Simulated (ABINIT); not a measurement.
Positron calculation of YTe (part 1 of 2)

- system: YTe (Fm-3m, 2 atoms in the cell)
- method: Kohn-Sham DFT of a periodic cell, PBEsol, JTH PAW PBE v2.0, no spin polarisation (ABINIT 10.8.3)

The structure derives from an entry of the Crystallography Open Database.

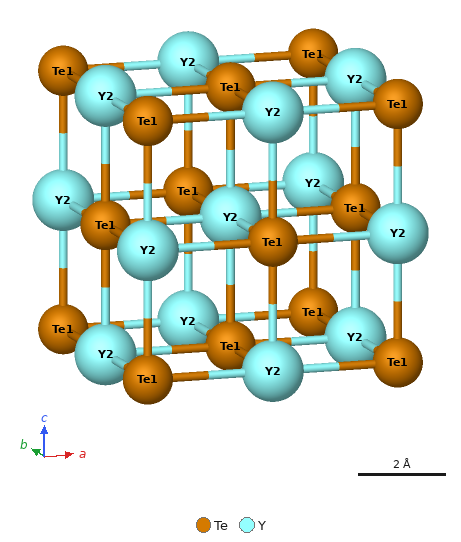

The structure (ball-and-stick view of the cell 4 times as large as that of the calculation, set on its symmetry axes, seen slightly off an axis; atoms are numbered from 1 in the order of the input). An atom can appear more than once, as a periodic image. Near neighbours in the periodic cell (some may lie outside the picture): Te has 6 Y at 3.04 Å; Y has 6 Te at 3.04 Å.

**The input**
```
# Datasets
ndtset 2

# Pseudopotentials
pp_dirpath "./"
pseudos "Te.GGA_PBE-JTH.xml, Y.GGA_PBE-JTH.xml"

# Structure
acell 3*1.0 Angstrom
rprim
     0.0000000000     3.0400000000     3.0400000000
     3.0400000000     0.0000000000     3.0400000000
     3.0400000000     3.0400000000     0.0000000000
ntypat 2
znucl 52 39
natom 2
typat 1 2
xred
            0.0            0.0            0.0
            1/2            1/2            1/2

# Plane-wave basis
ecut 12.0
pawecutdg 24.0

# Exchange and correlation
ixc -116133

# SCF cycle
nstep 80

# Output
iomode 3
prteig 0
prtebands 0
prtwf 0

# Dataset 1: electrons
kptopt1 1
ngkpt1 6 6 6
nshiftk1 1
shiftk1 0.0 0.0 0.0
nband1 13
occopt1 3
tsmear1 0.05 eV
tolvrs1 1.0e-10
prtden1 1

# Dataset 2: positron in the electrons' density
positron2 1
ixcpositron2 31
getden2 1
kptopt2 0
nkpt2 1
kpt2 0.0 0.0 0.0
nband2 1
occopt2 2
occ2 1.0
posocc2 1.0
toldfe2 1.0e-7
nline2 10
nnsclo2 2
optforces2 0
optstress2 0
prtden2 0
```

Hardware: 1 thread of Arm Neoverse V2, 24 GiB of memory available, shared host.

Run as:
```bash
abinit run.abi > log 2>&1
```

**What the program printed**
```
.Version 10.8.3 of ABINIT
 DATASET    1 : space group Fm -3 m (#225); Bravais cF (face-center cubic)
================================================================================
 Values of the parameters that define the memory need for DATASET  1.
     intxc =       0    ionmov =       0      iscf =      17    lmnmax =      18
     lnmax =       6     mgfft =      27  mpssoang =       3    mqgrid =    3001
     natom =       2  nloc_mem =       2    nspden =       1   nspinor =       1
    nsppol =       1      nsym =      48    n1xccc =       1    ntypat =       2
    occopt =       3   xclevel =       2
       mpw =         769          nfft =       19683          nkpt =          16
 PAW method is used; the additional fine FFT grid is defined by:
   mgfftf=        36    nfftf =     46656
================================================================================
================================================================================

 DATASET    2 : space group Fm -3 m (#225); Bravais cF (face-center cubic)
================================================================================
 Values of the parameters that define the memory need for DATASET  2.
     intxc =       0    ionmov =       0      iscf =      17    lmnmax =      18
     lnmax =       6     mgfft =      27  mpssoang =       3    mqgrid =    3001
     natom =       2  nloc_mem =       2    nspden =       1   nspinor =       1
    nsppol =       1      nsym =      48    n1xccc =       1    ntypat =       2
    occopt =       2   xclevel =       2
       mpw =         375          nfft =       19683          nkpt =           1
 PAW method is used; the additional fine FFT grid is defined by:
   mgfftf=        36    nfftf =     46656
================================================================================
================================================================================

--------------------------------------------------------------------------------
------------- Echo of variables that govern the present computation ------------
--------------------------------------------------------------------------------
 -outvars: echo values of preprocessed input variables --------
            acell      1.8897261259E+00  1.8897261259E+00  1.8897261259E+00 Bohr
              amu      1.27600000E+02  8.89058500E+01
             ecut      1.20000000E+01 Hartree
           getden1          0
           getden2          1
              ixc     -116133
      ixcpositron1          1
      ixcpositron2         31
           jdtset        1    2
           kptopt1          1
           kptopt2          0
         kptrlatt        6    0    0      0    6    0      0    0    6
          kptrlen1     4.87459680E+01
          kptrlen2     3.00000000E+01
            natom           2
            nband1         13
            nband2          1
           ndtset           2
            ngfft          27      27      27
          ngfftdg          36      36      36
             nkpt1         16
             nkpt2          1
            nline1          4
            nline2         10
           nnsclo1          0
           nnsclo2          2
            nstep          80
             nsym          48
           ntypat           2
           occopt1          3
           occopt2          2
        optforces1          2
        optforces2          0
        optstress1          1
        optstress2          0
        pawecutdg      2.40000000E+01 Hartree
         positron1          0
         positron2          1
           prtden1          1
           prtden2          0
        prtebands           0
           prteig           0
            prtwf           0
            rprim      0.0000000000E+00  3.0400000000E+00  3.0400000000E+00
                       3.0400000000E+00  0.0000000000E+00  3.0400000000E+00
                       3.0400000000E+00  3.0400000000E+00  0.0000000000E+00
           shiftk1     0.00000000E+00  0.00000000E+00  0.00000000E+00
           shiftk2     5.00000000E-01  5.00000000E-01  5.00000000E-01
          spgroup         225
           toldfe1     0.00000000E+00 Hartree
           toldfe2     1.00000000E-07 Hartree
           tolvrs1     1.00000000E-10
           tolvrs2     0.00000000E+00
           tsmear1     1.83746611E-03 Hartree
           tsmear2     1.00000000E-02 Hartree
            typat      1  2
           useylm           1
           xangst      0.0000000000E+00  0.0000000000E+00  0.0000000000E+00
                       3.0400000000E+00  3.0400000000E+00  3.0400000000E+00
            xcart      0.0000000000E+00  0.0000000000E+00  0.0000000000E+00
                       5.7447674228E+00  5.7447674228E+00  5.7447674228E+00
             xred      0.0000000000E+00  0.0000000000E+00  0.0000000000E+00
                       5.0000000000E-01  5.0000000000E-01  5.0000000000E-01
            znucl       52.00000   39.00000

================================================================================

 chkinp: Checking input parameters for consistency, jdtset=   1.

 chkinp: Checking input parameters for consistency, jdtset=   2.

================================================================================
== DATASET  1 ==================================================================

--- !DatasetInfo
iteration_state: {dtset: 1, }
dimensions: {natom: 2, nkpt: 16, mband: 13, nsppol: 1, nspinor: 1, nspden: 1, mpw: 769, }
cutoff_energies: {ecut:  12.0, pawecutdg:  24.0, }
electrons: {nelect:   1.70000000E+01, charge:   0.00000000E+00, occopt:   3.00000000E+00, tsmear:   1.83746611E-03, }
meta: {optdriver: 0, ionmov: 0, optcell: 0, iscf: 17, paral_kgb: 0, }
...

 Real(R)+Recip(G) space primitive vectors, cartesian coordinates (Bohr,Bohr^-1):
 R(1)=  0.0000000  5.7447674  5.7447674  G(1)= -0.0870357  0.0870357  0.0870357
 R(2)=  5.7447674  0.0000000  5.7447674  G(2)=  0.0870357 -0.0870357  0.0870357
 R(3)=  5.7447674  5.7447674  0.0000000  G(3)=  0.0870357  0.0870357 -0.0870357
 Unit cell volume ucvol=  3.7918168E+02 bohr^3
 Angles (23,13,12)=  6.00000000E+01  6.00000000E+01  6.00000000E+01 degrees

 Coarse grid specifications (used for wave-functions):

 getcut: wavevector=  0.0000  0.0000  0.0000  ngfft=  27  27  27
         ecut(hartree)=     12.000   => boxcut(ratio)=   2.05528

 Fine grid specifications (used for densities):

 getcut: wavevector=  0.0000  0.0000  0.0000  ngfft=  36  36  36
         ecut(hartree)=     24.000   => boxcut(ratio)=   2.00930

--- Pseudopotential description ------------------------------------------------
- pspini: atom type   1  psp file is ./Te.GGA_PBE-JTH.xml
 Pseudopotential format is: paw10
 basis_size (lnmax)=  4 (lmn_size=  8), orbitals=   0   0   1   1
 Spheres core radius: rc_sph= 2.31107438
 Shapefunction is SIN type: shapef(r)=[sin(pi*r/rshp)/(pi*r/rshp)]**2
 Radius for shape functions =  2.10488624
 Compensation charge density is not taken into account in XC energy/potential

- pspini: atom type   2  psp file is ./Y.GGA_PBE-JTH.xml
 Pseudopotential format is: paw10
 basis_size (lnmax)=  6 (lmn_size= 18), orbitals=   0   0   1   1   2   2
 Spheres core radius: rc_sph= 2.22006614
 Shapefunction is BESSEL type: shapef(r,l)=aa(1,l)*jl(q(1,l)*r)+aa(2,l)*jl(q(2,l)*r)
 Radius for shape functions =  1.86063522
 Compensation charge density is not taken into account in XC energy/potential

   2.12920980E+03                                ecore*ucvol(ha*bohr**3)
--------------------------------------------------------------------------------

================================================================================

--- !BeginCycle
iteration_state: {dtset: 1, }
solver: {iscf: 17, nstep: 80, nline: 4, wfoptalg: 10, }
tolerances: {tolvrs: 1.00E-10, }
...

     iter   Etot(hartree)      deltaE(h)  residm     nres2
 ETOT  1  -46.969266477754    -4.697E+01 3.046E-01 9.938E-01
 ETOT  2  -47.139082484774    -1.698E-01 1.514E-02 3.083E-01
 ETOT  3  -47.138726829412     3.557E-04 1.908E-03 9.150E-02
 ETOT  4  -47.138533182826     1.936E-04 1.434E-03 3.427E-03
 ETOT  5  -47.138534983377    -1.801E-06 1.435E-03 1.201E-04
 ETOT  6  -47.138534747213     2.362E-07 4.892E-04 1.452E-05
 ETOT  7  -47.138534709548     3.767E-08 6.212E-04 5.773E-07
 ETOT  8  -47.138534719873    -1.032E-08 1.460E-04 6.723E-08
 ETOT  9  -47.138534719586     2.869E-10 1.720E-04 6.593E-08
 ETOT 10  -47.138534719209     3.766E-10 3.651E-05 2.078E-09
 ETOT 11  -47.138534719203     5.656E-12 5.198E-05 1.801E-10
 ETOT 12  -47.138534719203     7.532E-13 1.981E-05 5.437E-12

 At SCF step   12       nres2   =  5.44E-12 < tolvrs=  1.00E-10 =>converged.

 Cartesian components of stress tensor (hartree/bohr^3)
  sigma(1 1)=  1.85628783E-05  sigma(3 2)=  0.00000000E+00
  sigma(2 2)=  1.85628783E-05  sigma(3 1)=  0.00000000E+00
  sigma(3 3)=  1.85628783E-05  sigma(2 1)=  0.00000000E+00

--- !ResultsGS
iteration_state: {dtset: 1, }
comment   : Summary of ground state results
lattice_vectors:
- [  0.0000000,   5.7447674,   5.7447674, ]
- [  5.7447674,   0.0000000,   5.7447674, ]
- [  5.7447674,   5.7447674,   0.0000000, ]
lattice_lengths: [   8.12433,    8.12433,    8.12433, ]
lattice_angles: [ 60.000,  60.000,  60.000, ] # degrees, (23, 13, 12)
lattice_volume:   3.7918168E+02
convergence: {deltae:  7.532E-13, res2:  5.437E-12, residm:  1.981E-05, diffor: null, }
etotal    :  -4.71385347E+01
entropy   :   0.00000000E+00
fermie    :   6.33866997E-02
cartesian_stress_tensor: # hartree/bohr^3
- [  1.85628783E-05,   0.00000000E+00,   0.00000000E+00, ]
- [  0.00000000E+00,   1.85628783E-05,   0.00000000E+00, ]
- [  0.00000000E+00,   0.00000000E+00,   1.85628783E-05, ]
pressure_GPa:  -5.4614E-01
xred      :
- [  0.0000E+00,   0.0000E+00,   0.0000E+00, Te]
- [  5.0000E-01,   5.0000E-01,   5.0000E-01,  Y]
cartesian_forces: # hartree/bohr
- [ -0.00000000E+00,  -0.00000000E+00,  -0.00000000E+00, ]
- [ -0.00000000E+00,  -0.00000000E+00,  -0.00000000E+00, ]
force_length_stats: {min:   0.00000000E+00, max:   0.00000000E+00, mean:   0.00000000E+00, }
...

 Integrated electronic density in atomic spheres:
 ------------------------------------------------
 Atom  Sphere_radius  Integrated_density
    1        2.31107          3.24364014
    2        2.22007          8.04549945

================================================================================

 ----iterations are completed or convergence reached----
```

The ABINIT run behind this (2 atoms in its input) took 7 s of wall time on one thread of Arm Neoverse V2. The machine was shared with other jobs.
